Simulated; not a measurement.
# AlN (P6_3mc): Ca_Al-Bi_N, q = 0, part 2 of 3

One charge state (0) of a complex in AlN (P6_3mc), run in a cell of 72 host atoms with 1 Al and 1 N taken out and 1 Ca and 1 Bi put in.

Plane-wave PAW DFT, r2SCAN; relaxation and single points of a defect supercell.

So far: Starting point; Relaxing the atoms, r2SCAN.

## 2. Relaxing the atoms, r2SCAN (continued)

Level of this step: plane-wave PAW DFT, r2SCAN; relaxation of all atoms of a defect supercell; PAW set soft_1.

The steps of the relaxation:

| step | energy less that of the first step (eV) | largest force component (eV/Å) |
| --- | --- | --- |
| 1 | 0.0000 | 25.9480 |
| 2 | -12.6170 | 11.4486 |
| 3 | -20.9776 | 5.2352 |
| 4 | -23.4572 | 2.1433 |
| 5 | -24.0807 | 1.4252 |
| 6 | -24.5540 | 0.4133 |
| 7 | -24.6956 | 0.4475 |
| 8 | -24.7403 | 0.2886 |
| 9 | -24.7541 | 0.1103 |
| 10 | -24.7558 | 0.0447 |
| 11 | -24.7563 | 0.0171 |

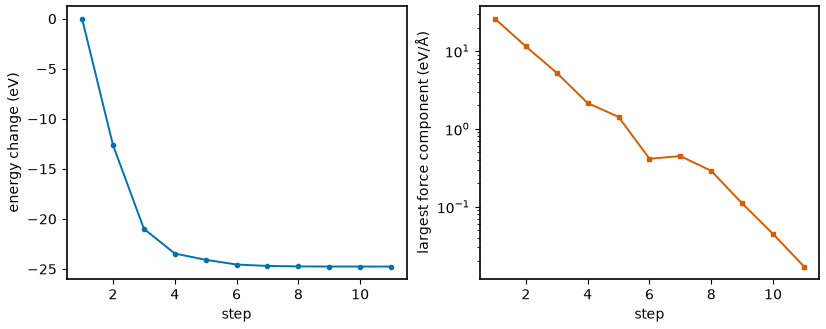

Energy and largest force along the relaxation.

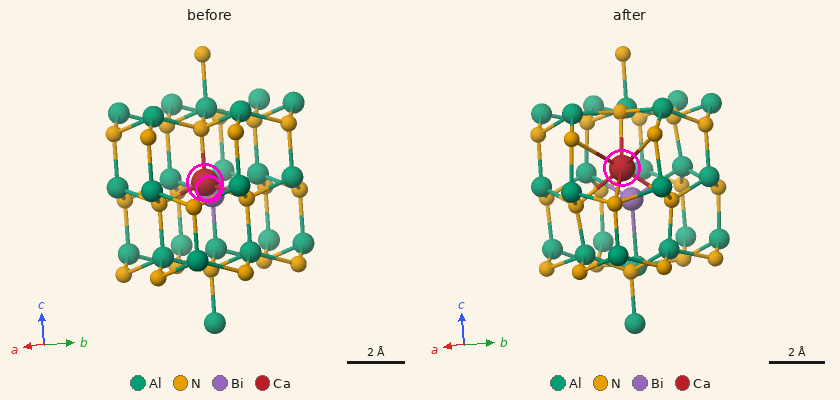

Before and after: the atoms that start within 5 Å of the centre. Ca34, which moves most, is ringed if it is among them. A ring with no atom in it marks the empty centre.

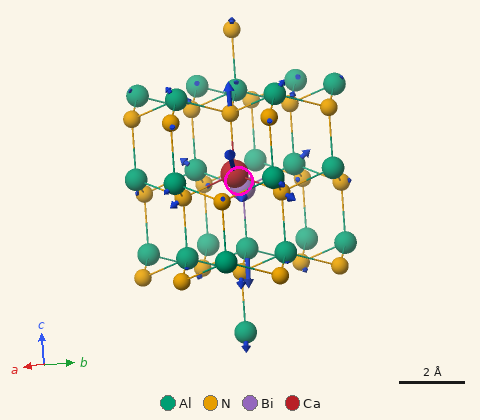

Displacements in the relaxation from the typed sites near the centre, exaggerated, the mean shift taken out; the longest in the cell stands for 1.07 Å. A ring marks the centre wherever it is empty.

The atoms that moved most (Å, from the sites as typed, ahead of the random displacement, the mean shift of all atoms taken out):

| atom | dx | dy | dz | length |
| --- | --- | --- | --- | --- |
| Ca34 | 0.785 | 0.493 | 0.543 | 1.074 |
| Al9 | 0.057 | 0.016 | -0.798 | 0.800 |
| N40 | -0.010 | -0.004 | 0.646 | 0.646 |
| Bi11 | 0.323 | 0.201 | -0.196 | 0.428 |
| N43 | 0.017 | 0.298 | -0.147 | 0.332 |
| Al10 | -0.178 | 0.186 | 0.202 | 0.327 |
| N36 | 0.127 | 0.065 | -0.274 | 0.309 |
| Al38 | 0.064 | 0.035 | -0.296 | 0.305 |

The largest force component ends at 0.0171 eV/Å, within the tolerance of 0.02 eV/Å. The energy fell by 24.76 eV, counted from the randomly displaced start.

Neighbours of the ideal centre at the end:

| atom | distance (Å) |
| --- | --- |
| Bi11 | 0.713 |
| Ca34 | 2.007 |
| Al2 | 2.611 |
| N35 | 2.626 |
| Al10 | 2.635 |
| N43 | 2.700 |
| N40 | 2.975 |
| Al13 | 3.002 |

## 3. Single point on the relaxed structure

Defect states can disperse in a cell of this size, so the energy is taken again at a 2×2×2 shifted mesh, on the relaxed structure. This run also reports how far each state near the gap is spread, and the spin density at the nuclei.

The sampling is now a 2×2×2 shifted mesh.

File q0_M1.point/input.yaml:

```yaml
crystal:
  checkpoint: "../q0_M1.relax.run"
  host: checkpoint
basis:
  ecutwfc: 500
  xc_grid: 2
hamiltonian:
  xc: r2scan
  pseudopotentials: { kind: paw, paw: { folder: soft_1 } }
kpoints:
  mp_grid: { grid: [2, 2, 2], shift: [0.5, 0.5, 0.5] }
magnetization:
  spin_polarized: true
  initial_magnetization: 1
  spin_locking: { lock_magnetization: hard }
scf:
  occupations: { method: fermi_dirac, width: 0.01 }
  max_iter: 60
output:
  forces: true
  eigenvalues: true
  charged_corrections:
    epsilon: [4.49, 4.49, 4.72]
    static_epsilon: [8.15, 8.15, 9.65]
    defect_position: [0.333333, 0.5, 0.47]
  eigenstates: { localisation: true }
  populations: true
  efg: {}
  band_densities: [{ bands: [v1, v1] }, { bands: [c1, c1] }]
  write_density: true
  write_potential: true
  volumetric_format: npy
  elf: true
checkpoint:
  read: "../q0_M1.relax.run"
  write: "../q0_M1.point.run"
  compress: false
  write_wavefunctions: false
  write_every: 100000
```

On the command line:

```sh
> dft run input.yaml --threads 4 --pin off --max-ram 7536MiB --backend cpu --events-out ev --progress --plain --runs-dir out
```

Numbers of over 12 decimals in the logs are rounded to 6 here.

The log of the run:

```text
[...]
crystal.checkpoint: the structure is that of <dir>, a `relax` run, at its step 11: its result, under r2scan at a charge of 0 e; 72 atoms read, 0 with a starting moment; crystal.structure_sha256 for this input is
Bi: output.efg is read without spin–orbit coupling, which moves field gradients at and beside such atoms by some per cent and up to a factor of two; PAW files take it under magnetization.noncollinear and magnetization.spin_orbit
[...]
Crystal: 72 atoms, lattice volume = 748.907 Å³
Basis set: ecut = 500 eV, 18913 PW (Γ), exchange–correlation on 144×144×150 points (8 copies of the dense FFT grid, shifted against one another)
Bands: 225, of which v1, the nominal top of the filled ones, is band 153 counted from 1 (152 counted from 0)
Symmetry: 1 space group operations
[...]
k-points: 4 of 8 (time reversal used)
[...]
Stability of the state it starts from, as read at its close in the collinear treatment: not read, because the mixer in use, unlike msr1, does not test its closes by its own steps (another_mixer); its run was given moments
Starting moments: Σ|m| = 1 μB on 72 of 72 sites; this step starts from the density that it was given
[...]
SCF iter  11: F=-46721.372465 eV  HF=-46721.372465 eV  |F-HF|=9.68e-10  |Δ(HF+E_count)|=   1.43e-8  Δρ=5.33e-7 (↑5.33e-7 ↓5.21e-7)  dr2=5.76e-9  dr2_τ=6.00e-11  dr2_m=1.15e-10  M=1.000 μB ∫|m|=1.156 μB  ethr=9.16e-12  ⟨swp⟩=7.0  Hψ=7595  notcnv=0
SCF 1 converged in 11 iterations: F = -46721.372465 eV  dr2 = 5.76e-9
[...]
this state was not tested for a lower state beside it, because the mixer in use, unlike msr1, does not test its closes by its own steps (another_mixer; see scf.mixing.algorithm and scf.lower_state_search)
SCF converged after 11 iterations
Magnetization: 1.0000 μB (153.0000 up, 152.0000 down)
Absolute magnetization: 1.1660 μB (∫|ρ↑−ρ↓|, with the PAW one-centre terms)
[...]
Per-site moments (μB) at R_I (Å): [(1.1613981571309302e-5, 0.774856), (0.00295133, 0.760596), (-0.000509947, 0.753007), [... 69 left out ...]
Free energy (F): -46721.372465 eV
[...]
Internal energy: -46721.372465 eV  (E = F + TS)
E sigma→0 (E₀):  -46721.372465 eV
Fermi energy:    9.835143 (↑ 11.156453, ↓ 9.834848) eV
[...]
--- Forces (eV/Å), atoms counted from 1 ---
  atom   1  Al     0.04471857    -0.02231525    -0.01227335
  atom   2  Al     0.18371523     0.04369026     0.06657145
  [... 6 atoms left out ...]
  atom   9  Al    -0.02787549     0.01103368     0.03026033
  atom  10  Al    -0.00307359    -0.04561581    -0.15748039
  atom  11  Bi    -0.08111594    -0.08728698     0.04791260
  [... 1 atom left out ...]
  atom  13  Al     0.04399502     0.00455979    -0.01783691
  [... 20 atoms left out ...]
  atom  34  Ca     0.08306721    -0.12651414     0.04448861
  atom  35  N      0.19022516     0.02165333     0.02958913
  atom  36  N     -0.07561140     0.04373089     0.01134931
  [... 3 atoms left out ...]
  atom  40  N     -0.04195073     0.03485651     0.08238427
  [... 2 atoms left out ...]
  atom  43  N     -0.03691688    -0.03102455    -0.02202807
  [... 29 atoms left out ...]
  max |Σ_I F_I| component: 2.12e-2 eV/Å
--- PAW observables at the nuclei: V_zz in 10²¹ V/m², potentials from the cell's mean, atoms counted from 1 ---
  [... 2 lines on atoms farther from the defect left out ...]
  atom   2  Al V_zz =    +1.635667   η = 0.4583   by run symmetry: allowed
            electrostatic potential = -1231.978871 V   contact ρ = 10109.459390 e/Å³   contact ρ_s (e/Å³): all electrons +0.034318, valence +0.028830
  [... 12 lines on atoms farther from the defect left out ...]
  atom   9  Al V_zz =    +3.223754   η = 0.3527   by run symmetry: allowed
[...]
atom  10  Al V_zz =    +2.328055   η = 0.4905   by run symmetry: allowed
[...]
atom  11  Bi V_zz =  +115.842979   η = 0.2098   by run symmetry: allowed
[...]
atom  13  Al V_zz =    +2.840409   η = 0.6185   by run symmetry: allowed
[...]
atom  34  Ca V_zz =    +6.945641   η = 0.6123   by run symmetry: allowed
[...]
atom  35  N  V_zz =    -2.261198   η = 0.1947   by run symmetry: allowed
[...]
atom  36  N  V_zz =    -2.203728   η = 0.3949   by run symmetry: allowed
[...]
atom  40  N  V_zz =    -2.374274   η = 0.3282   by run symmetry: allowed
[...]
atom  43  N  V_zz =    -2.386126   η = 0.2433   by run symmetry: allowed
[...]
--- Band table (eV; the first three rows and the last of 8) ---
[...]
[... further k-points left out ...]
--- Löwdin populations: 72 sites ---
  site symbol       q [e]    m [muB]
     0     Al      1.8502    -0.0002
     1     Al      2.0767     0.0139
  [... 6 atoms left out ...]
     8     Al      1.9884    -0.0057
     9     Al      2.0661     0.0408
    10     Bi     15.1369     0.5998
  [... 1 atom left out ...]
    12     Al      1.8801    -0.0018
  [... 20 atoms left out ...]
    33     Ca      8.1283     0.0116
    34      N      6.1668     0.0941
    35      N      6.0738     0.0084
  [... 3 atoms left out ...]
    39      N      6.1554     0.0038
  [... 2 atoms left out ...]
    42      N      6.1835     0.0622
  [... 29 atoms left out ...]
  spilling = 0.009285 (of n_electrons = 305.000000)
--- Band densities, each state counted as filled ---
  window                                       electrons  max residual (eV)  cut levels
  bands: [v1, v1]                    1.000000 + 1.000000             2.5e-4           0
  bands: [c1, c1]                    1.000000 + 1.000000             1.2e-4           0
```

Elapsed: 3.8 min, on 4 threads of Arm Neoverse V1, shared host; peak memory 4.8 GiB; 15 min of CPU time.

In the SCF lines HF is the Harris–Foulkes energy and dr2 the Hartree energy of the density residual, in eV; the loop may stop once dr2 is under the threshold and the program's other checks hold. Hψ counts applications of the Hamiltonian.

Under r2SCAN at a 2×2×2 shifted mesh the largest force component on this structure is 0.19 eV/Å, so it isn't at rest in these settings.

From eigenstates.tsv, first k-point; energies on the run's zero. The participation number counts the atoms that a state is spread over, of 72; bands count from 0.

| spin | band | energy (eV) | occupation | participation | largest share on | share |
| --- | --- | --- | --- | --- | --- | --- |
| down | 146 | 7.254 | 1.00 | 23.7 | N35 | 0.11 |
| down | 147 | 7.397 | 1.00 | 11.7 | N40 | 0.24 |
| down | 148 | 7.614 | 1.00 | 9.7 | N35 | 0.25 |
| down | 149 | 7.913 | 1.00 | 7.0 | N43 | 0.31 |
| down | 150 | 9.194 | 1.00 | 7.4 | Bi11 | 0.31 |
| down | 151 | 9.322 | 1.00 | 6.5 | Bi11 | 0.34 |
| down | 152 | 10.171 | 0.00 | 5.2 | Bi11 | 0.40 |
| down | 153 | 13.070 | 0.00 | 29.3 | Al10 | 0.08 |
| down | 154 | 13.209 | 0.00 | 27.9 | Ca34 | 0.14 |
| down | 155 | 13.362 | 0.00 | 45.1 | Ca34 | 0.05 |
| down | 156 | 13.445 | 0.00 | 43.4 | Ca34 | 0.07 |
| up | 147 | 7.353 | 1.00 | 16.8 | N40 | 0.17 |
| up | 148 | 7.531 | 1.00 | 12.3 | N35 | 0.21 |
| up | 149 | 7.804 | 1.00 | 7.8 | N43 | 0.31 |
| up | 150 | 9.017 | 1.00 | 6.6 | Bi11 | 0.35 |
| up | 151 | 9.051 | 1.00 | 7.4 | Bi11 | 0.32 |
| up | 152 | 9.255 | 1.00 | 6.2 | Bi11 | 0.34 |
| up | 153 | 13.062 | 0.00 | 29.2 | Al10 | 0.08 |
| up | 154 | 13.185 | 0.00 | 26.2 | Ca34 | 0.15 |
| up | 155 | 13.339 | 0.00 | 44.6 | Ca34 | 0.06 |
| up | 156 | 13.423 | 0.00 | 42.8 | Ca34 | 0.08 |
| up | 157 | 13.513 | 0.00 | 49.1 | Ca34 | 0.07 |

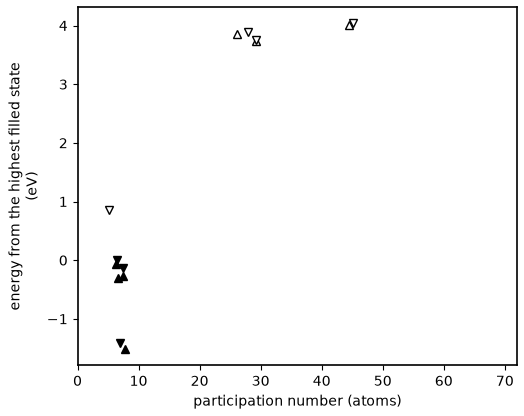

States next to the filling edge at the first k-point: energy against spread. Filled marks are occupied, open marks empty; triangles up and down are the spins.

Under r2SCAN at the first k-point of a 2×2×2 shifted mesh, the highest filled state is spin down, spread over 6 of 72 atoms, and the lowest empty one, 0.85 eV above it, is spin down, spread over 5 of 72 atoms.

Löwdin populations of the atoms near the centre, and their excess over far atoms of the same element, which can also hold differences between inequivalent host sites (the log counts sites from 0):

| atom | distance from the centre (Å) | electrons | excess |
| --- | --- | --- | --- |
| Bi11 | 0.71 | 15.137 | - |
| Ca34 | 2.01 | 8.128 | - |
| Al2 | 2.61 | 2.077 | 0.218 |
| N35 | 2.63 | 6.167 | 0.091 |
| Al10 | 2.64 | 2.066 | 0.208 |
| N43 | 2.70 | 6.184 | 0.108 |
| N40 | 2.98 | 6.155 | 0.080 |
| Al13 | 3.00 | 1.880 | 0.022 |

The largest moments in the atoms' spheres: Bi11 0.16, N35 0.07, N43 0.05, N59 0.04, Ca34 0.04, N51 0.03 μB.

Contact couplings A = (2/3) μ0 ge μB gN μN ρs / (2S h), for each element's most abundant magnetic isotope:

| atom | isotope | distance from the centre (Å) | contact spin density (e/Å³) | A (MHz) |
| --- | --- | --- | --- | --- |
| Bi11 | 209Bi | 0.71 | 2.76 | 298.8 |
| Al10 | 27Al | 2.64 | 0.285 | 49.2 |
| Al58 | 27Al | 4.00 | 0.143 | 24.7 |
| Ca34 | 43Ca | 2.01 | 0.368 | -16.4 |
| N35 | 14N | 2.63 | 0.333 | 15.9 |
| N59 | 14N | 3.83 | 0.286 | 13.7 |
| Al66 | 27Al | 4.03 | 0.0551 | 9.5 |
| N51 | 14N | 3.82 | 0.186 | 8.9 |
| N43 | 14N | 2.70 | 0.171 | 8.2 |
| Al9 | 27Al | 3.11 | -0.0419 | -7.2 |

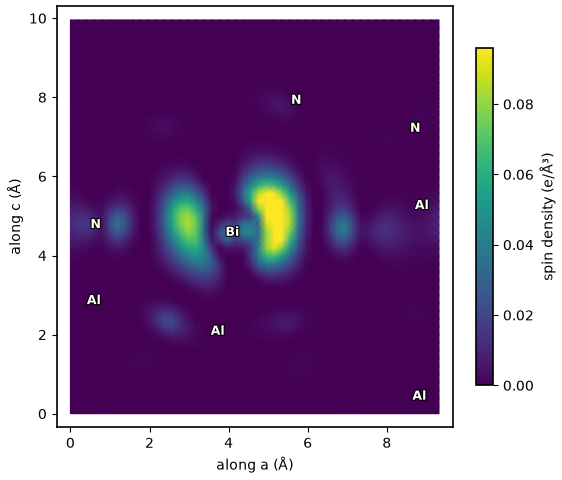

Spin density in the ac plane at fractional y = 0.500, through the centre, with atoms of Al and Bi and N within 0.45 Å of it.

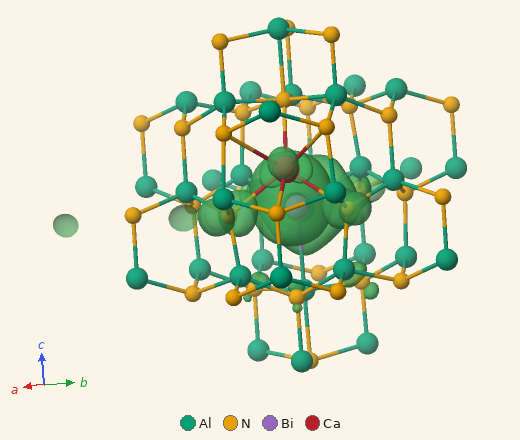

Surface of spin density = 0.014 e/Å³, which holds about 70 % of the integral of its size. Atoms within 5.5 Å of the centre are drawn.

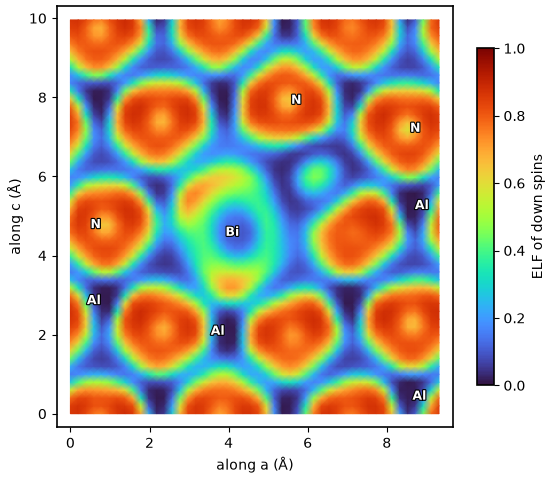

ELF of down spins in the ac plane at fractional y = 0.500, through the centre, with atoms of Al and Bi and N within 0.45 Å of it. It is the smooth field of the valence electrons, not physical close to the nuclei.

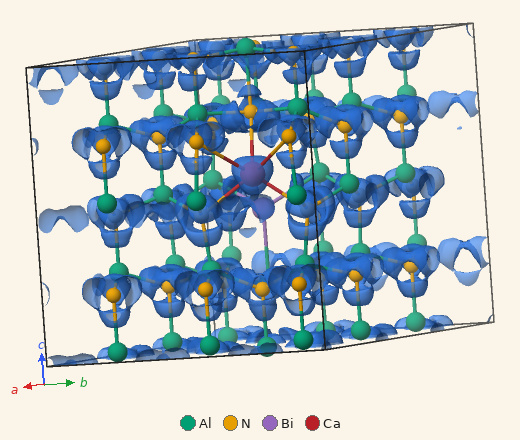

Surface of ELF of down spins = 0.82.

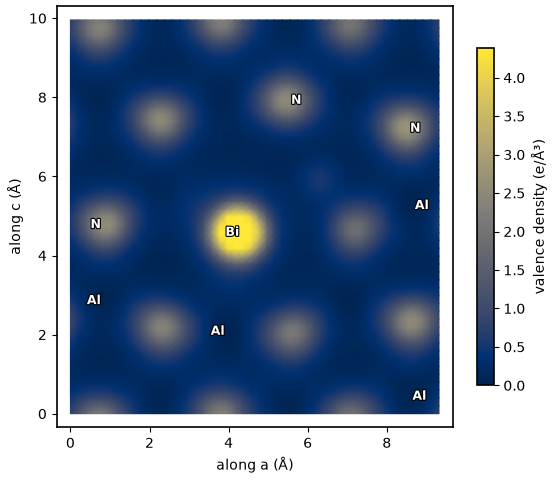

Valence density in the ac plane at fractional y = 0.500, through the centre, with atoms of Al and Bi and N within 0.45 Å of it. It is the smooth field of the valence electrons, not physical close to the nuclei.

(Continued in part 3 of 3.)

[Logs are printed without paths, hosts, clocks, repeated set-up lines and the standing remarks that a program may print on its own settings, such as how far it seeks lower states.]

[Hosts, paths, dates, database ids (printed as entryN), source tags and the programs' standing remarks are cut or masked in the printed files.]

[A defect's name tells the site on which it was built; relaxed atoms can leave that site.]

[For some hosts the program warned that the k-mesh of the response run may be too coarse for force constants and the static dielectric constant; such warnings are not shown here.]
